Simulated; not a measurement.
# ε₂ of Cs₂SnI₆ by PBE and r²SCAN

Cs₂SnI₆ in the cubic space group Fm3̄m, a = 11.628 Å. The same cell was run with PBE and r²SCAN on 4 × 4 × 4 k-points, for independent particles. The plot shows ε₂.

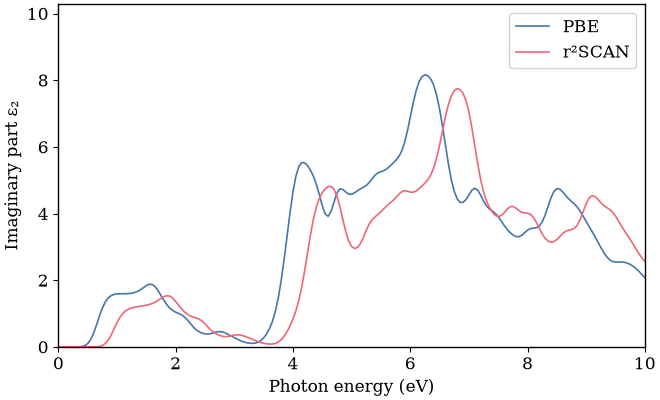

| functional | smallest vertical gap (eV) | ε∞ |
| --- | --- | --- |
| PBE | 0.16 | 5.83 |
| r²SCAN | 0.42 | 4.98 |

r²SCAN opens the widest vertical gap, 0.42 eV, 0.26 eV more than PBE, and has the lowest ε∞. Small bumps can be left over from the k-mesh. Excitons are missing, so measured absorption is stronger near its onset. Local fields are left out. These functionals as a rule give too small a gap, while the missing spin–orbit coupling, sizeable for I and Sn, as a rule widens it.

Values given without a source come from calculations.

Measured cost of the runs behind these results (SCF and optical response, Cs2SnI6, 9 atoms, k-mesh 4×4×4, dense mesh 4×4×4), all on 4 threads of Arm Neoverse V1, shared host:

| level | cutoff | wall time |
| --- | --- | --- |
| PBE | 420 eV | 2.3 min |
| r2SCAN | 500 eV | 3.7 min |
